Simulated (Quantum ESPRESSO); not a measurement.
**Magnetic state of MnS (Browneite) from several starts**

Aim: find out which collinear order of MnS (Browneite) costs least.

Method: PBEsol with U = 4 eV on Mn d (ortho-atomic projectors); plane waves with GBRV 1.5 PBEsol potentials, no spin-orbit coupling, in Quantum ESPRESSO 7.5.

## (1) The starting structure

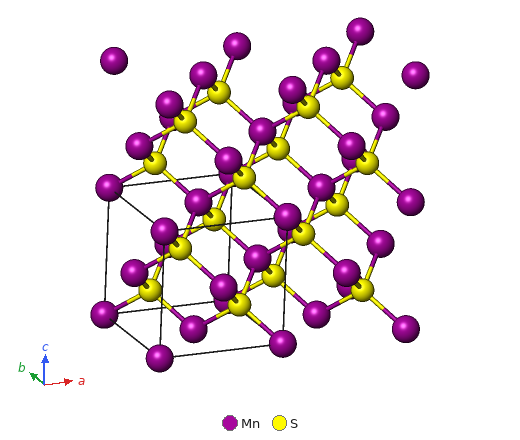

Start, viewed slightly off an axis; manganese purple, sulfur yellow. 2×1×2 cells are drawn. This picture shows the conventional cell, with its axes. Bonds to atoms that aren't drawn are left out. Some periodic images of atoms are drawn too.

The cell comes from the Crystallography Open Database.

## (2) Start 1: ferro +

The signs are those of the starting moments on the seeded atoms, the atoms that are given a moment.

pw.in

```
&CONTROL
  calculation = 'scf'
  prefix = 'pwscf'
  outdir = './tmp'
  pseudo_dir = './pseudo'
  disk_io = 'nowf'
/
&SYSTEM
  ibrav = 0
  celldm(1) = 8
  nat = 2
  ntyp = 2
  ecutwfc = 40
  ecutrho = 280
  nbnd = 19
  occupations = 'smearing'
  smearing = 'fd'
  degauss = 0.00146997
  nspin = 2
  starting_magnetization(1) = 0.3
  starting_magnetization(2) = 0
/
&ELECTRONS
  conv_thr = 4d-09
  electron_maxstep = 150
  mixing_beta = 0.3
/
ATOMIC_SPECIES
Mn     54.9380 mn_pbesol_v1.5.uspp.F.UPF
S      32.0600 s_pbesol_v1.4.uspp.F.UPF
CELL_PARAMETERS alat
   0.0000000000000    0.6614041436190    0.6614041436190
   0.6614041436190    0.0000000000000    0.6614041436190
   0.6614041436190    0.6614041436190    0.0000000000000
ATOMIC_POSITIONS crystal
Mn      0.0000000000    0.0000000000    0.0000000000
S       0.2500000000    0.2500000000    0.2500000000
K_POINTS automatic
10 10 10 0 0 0
HUBBARD {ortho-atomic}
U Mn-3d 4.0000
```

Run with:

```
> OMP_NUM_THREADS=1 mpirun -n 4 pw.x -nk 4 -in pw.in > pw.out
```

The program printed:

```text
Program PWSCF v.7.5 starts

     Message from routine setup:
     using ibrav=0 with symmetry is DISCOURAGED, use correct ibrav instead

     K-points division:     npool     =       4
     Subspace diagonalization in iterative solution of the eigenvalue problem:

     G-vector sticks info
     --------------------
     sticks:   dense  smooth     PW     G-vecs:    dense   smooth      PW
     Sum        1069     613    199                23409    10081    1807

     Using Slab Decomposition

     bravais-lattice index     =            0
     lattice parameter (alat)  =       8.0000  a.u.
     unit-cell volume          =     296.2789 (a.u.)^3
     number of atoms/cell      =            2
     number of atomic types    =            2
     number of electrons       =        21.00
     number of Kohn-Sham states=           19
     kinetic-energy cutoff     =      40.0000  Ry
     charge density cutoff     =     280.0000  Ry
     scf convergence threshold =      4.0E-09
     mixing beta               =       0.3000
     number of iterations used =            8  plain     mixing
     Exchange-correlation= SLA  PW   PSX  PSC
                           (   1   4  10   8   0   0   0)
     Hubbard projectors: ortho-atomic
     Hubbard parameters of DFT+U (Dudarev formulation) in eV:
     U(Mn-3d) =  4.0000

     Internal variables: lda_plus_u =T, lda_plus_u_kind = 0

     Internal variables: orbital_resolved =F, hub_pot_fix =F, apply_U = F

     celldm(1)=   8.000000  celldm(2)=   0.000000  celldm(3)=   0.000000
     celldm(4)=   0.000000  celldm(5)=   0.000000  celldm(6)=   0.000000

     crystal axes: (cart. coord. in units of alat)
               a(1) = (   0.000000   0.661404   0.661404 )
               a(2) = (   0.661404   0.000000   0.661404 )
               a(3) = (   0.661404   0.661404   0.000000 )

     reciprocal axes: (cart. coord. in units 2 pi/alat)
               b(1) = ( -0.755967  0.755967  0.755967 )
               b(2) = (  0.755967 -0.755967  0.755967 )
               b(3) = (  0.755967  0.755967 -0.755967 )

     PseudoPot. # 1 for Mn read from file:
     mn_pbesol_v1.5.uspp.F.UPF
     Pseudo is Ultrasoft + core correction, Zval = 15.0
     Generated by new atomic code, or converted to UPF format
     Using radial grid of  859 points,  6 beta functions with:
                l(1) =   0
                l(2) =   0
                l(3) =   1
                l(4) =   1
                l(5) =   2
                l(6) =   2
     Q(r) pseudized with  8 coefficients,  rinner =    0.950   0.950   0.950
                                                       0.950   0.950

     PseudoPot. # 2 for S  read from file:
     s_pbesol_v1.4.uspp.F.UPF
     Pseudo is Ultrasoft + core correction, Zval =  6.0
     Generated by new atomic code, or converted to UPF format
     Using radial grid of  907 points,  6 beta functions with:
                l(1) =   0
                l(2) =   0
                l(3) =   1
                l(4) =   1
                l(5) =   2
                l(6) =   2
     Q(r) pseudized with  8 coefficients,  rinner =    1.300   1.300   1.300
                                                       1.300   1.300

     atomic species   valence    mass     pseudopotential
     Mn               15.00    54.93800     Mn( 1.00)
     S                 6.00    32.06000     S ( 1.00)

     Starting magnetic structure
     atomic species   magnetization
     Mn              0.300
     S               0.000

     24 Sym. Ops. (no inversion) found

   Cartesian axes

     site n.     atom                  positions (alat units)
         1        Mn     tau(   1) = (   0.0000000   0.0000000   0.0000000  )
         2        S      tau(   2) = (   0.3307021   0.3307021   0.3307021  )

     number of k points=    47  Fermi-Dirac smearing, width (Ry)=  0.0015
                       cart. coord. in units 2pi/alat
        k(    1) = (   0.0000000   0.0000000   0.0000000), wk =   0.0010000
        k(    2) = (   0.0755967   0.0755967  -0.0755967), wk =   0.0080000
        k(    3) = (   0.1511935   0.1511935  -0.1511935), wk =   0.0080000
        k(    4) = (   0.2267902   0.2267902  -0.2267902), wk =   0.0080000
        k(    5) = (   0.3023870   0.3023870  -0.3023870), wk =   0.0080000
        [... 42 further k-points ...]

     Dense  grid:    23409 G-vectors     FFT dimensions: (  40,  40,  40)

     Smooth grid:    10081 G-vectors     FFT dimensions: (  32,  32,  32)

     Check: negative core charge=   -0.000032
     Generating pointlists ...
     new r_m :   0.2363 (alat units)  1.8902 (a.u.) for type    1
     new r_m :   0.2363 (alat units)  1.8902 (a.u.) for type    2

     Initial potential from superposition of free atoms

     starting charge      20.4999, renormalised to      21.0000

     STARTING HUBBARD OCCUPATIONS:

     =================== HUBBARD OCCUPATIONS ===================
     ------------------------ ATOM    1 ------------------------
     Tr[ns(  1)] (up, down, total) =   5.00000  0.00000  5.00000
     Atomic magnetic moment for atom   1 =   5.00000
     [... lines left out ...]
     Number of occupied Hubbard levels =    5.0000

     Atomic wfc used for Hubbard projectors are orthogonalized

     Starting wfcs are   17 randomized atomic wfcs +    2 random wfcs

     Self-consistent Calculation

     iteration #  1     ecut=    40.00 Ry     beta= 0.30
     Davidson diagonalization with overlap
     ethr =  1.00E-02,  avg # of iterations =  6.7

     =================== HUBBARD OCCUPATIONS ===================
     ------------------------ ATOM    1 ------------------------
     Tr[ns(  1)] (up, down, total) =   4.82456  0.14313  4.96769
     Atomic magnetic moment for atom   1 =   4.68144
     [... lines left out ...]
     Number of occupied Hubbard levels =    4.9677

     total energy              =    -234.98975178 Ry
     estimated scf accuracy    <       0.51803375 Ry

     total magnetization       =     5.00 Bohr mag/cell
     absolute magnetization    =     5.00 Bohr mag/cell

     iteration #  2     ecut=    40.00 Ry     beta= 0.30
     Davidson diagonalization with overlap
     ethr =  2.47E-03,  avg # of iterations =  1.5

     total energy              =    -235.08146112 Ry
     estimated scf accuracy    <       0.02288387 Ry

     total magnetization       =     5.00 Bohr mag/cell
     absolute magnetization    =     5.00 Bohr mag/cell

     iteration #  3     ecut=    40.00 Ry     beta= 0.30
     Davidson diagonalization with overlap
     ethr =  1.09E-04,  avg # of iterations =  4.5

     negative rho (up, down):  0.000E+00 4.945E-04

     total energy              =    -235.08878791 Ry
     estimated scf accuracy    <       0.00974772 Ry

     total magnetization       =     5.00 Bohr mag/cell
     absolute magnetization    =     5.00 Bohr mag/cell

     [... further iterations left out ...]

     iteration #  8     ecut=    40.00 Ry     beta= 0.30
     Davidson diagonalization with overlap
     ethr =  9.42E-09,  avg # of iterations =  3.7

     negative rho (up, down):  0.000E+00 5.446E-04

     total energy              =    -235.08960731 Ry
     estimated scf accuracy    <       0.00000008 Ry

     total magnetization       =     5.00 Bohr mag/cell
     absolute magnetization    =     5.00 Bohr mag/cell

     iteration #  9     ecut=    40.00 Ry     beta= 0.30
     Davidson diagonalization with overlap
     ethr =  3.67E-10,  avg # of iterations =  2.5

     negative rho (up, down):  0.000E+00 5.441E-04

     total energy              =    -235.08960740 Ry
     estimated scf accuracy    <       0.00000003 Ry

     total magnetization       =     5.00 Bohr mag/cell
     absolute magnetization    =     5.00 Bohr mag/cell

     iteration # 10     ecut=    40.00 Ry     beta= 0.30
     Davidson diagonalization with overlap
     ethr =  1.37E-10,  avg # of iterations =  2.0

     negative rho (up, down):  0.000E+00 5.440E-04

     total energy              =    -235.08960742 Ry
     estimated scf accuracy    <          8.0E-09 Ry

     total magnetization       =     5.00 Bohr mag/cell
     absolute magnetization    =     5.00 Bohr mag/cell

     iteration # 11     ecut=    40.00 Ry     beta= 0.30
     Davidson diagonalization with overlap
     ethr =  3.82E-11,  avg # of iterations =  2.0

     negative rho (up, down):  0.000E+00 5.439E-04

     Magnetic moment per site  (integrated on atomic sphere of radius R)
     atom   1 (R=0.236)  charge= 12.9035  magn=  4.3557
     atom   2 (R=0.236)  charge=  4.2300  magn=  0.0448

     End of self-consistent calculation

     =================== HUBBARD OCCUPATIONS ===================
     ------------------------ ATOM    1 ------------------------
     Tr[ns(  1)] (up, down, total) =   4.95561  0.26347  5.21908
     Atomic magnetic moment for atom   1 =   4.69214
     [... lines left out ...]
     Number of occupied Hubbard levels =    5.2191

     [... lines left out ...]
     the Fermi energy is     7.6987 ev

!    total energy              =    -235.08960744 Ry
     estimated scf accuracy    <          6.5E-10 Ry
     smearing contrib. (-TS)   =      -0.00000000 Ry
     internal energy E=F+TS    =    -235.08960744 Ry

     The total energy is F=E-TS. E is the sum of the following terms:
     one-electron contribution =    -157.74570817 Ry
     hartree contribution      =      84.16688125 Ry
     xc contribution           =     -34.83468192 Ry
     ewald contribution        =    -126.71880431 Ry
     Hubbard energy            =       0.04270571 Ry

     total magnetization       =     5.00 Bohr mag/cell
     absolute magnetization    =     5.00 Bohr mag/cell

     convergence has been achieved in  11 iterations

=------------------------------------------------------------------------------=
   JOB DONE.
=------------------------------------------------------------------------------=
```

Elapsed: 12 s, on 4 MPI ranks of Intel Xeon at 2.70GHz, shared host; peak memory 0.39 GiB; 47 s of CPU time.

Spin moment in the atom's sphere by atom:

```csv
atom,spin moment in the atom's sphere (μB)
Mn1,4.36
S2,0.04
```

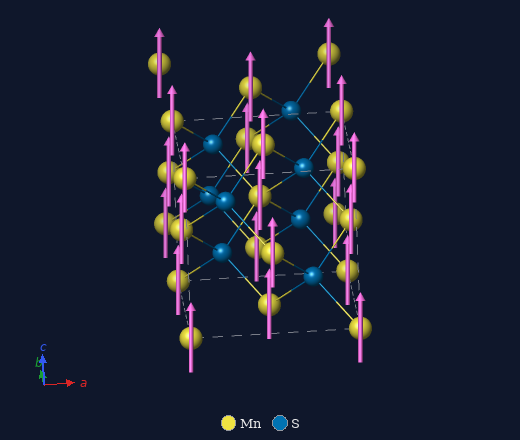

Spin moment in the atom's sphere as arrows, the longest 4.36 μB. Up and down stand for the sign. Arrows give size and sign along the axis of quantisation, drawn up and down the page. Bonds to atoms that aren't drawn are left out. 1×2×1 conventional cells are drawn. Some periodic images of atoms are drawn too.

This step gave:

```
smearing term TS       : 7.28e-15 eV
magnetization          : 5 μB
absolute magnetization : 5 μB
final state            : ferromagnetic
```

(Part 1 of 2 ends here.)

[Logs and program files are shortened in this print: banners, set-up blocks, solver, clock and traceback lines can be left out without a mark of their own.]

[Logs are printed without paths, hosts, clocks, repeated set-up lines and the standing remarks that a program may print on its own settings, such as how far it seeks lower states.]

[Hosts, paths, dates, database ids (printed as entryN), source tags and the programs' standing remarks are cut or masked in the printed files.]

[Where a cell is said to come from a database of computed structures, the database is the Materials Project.]
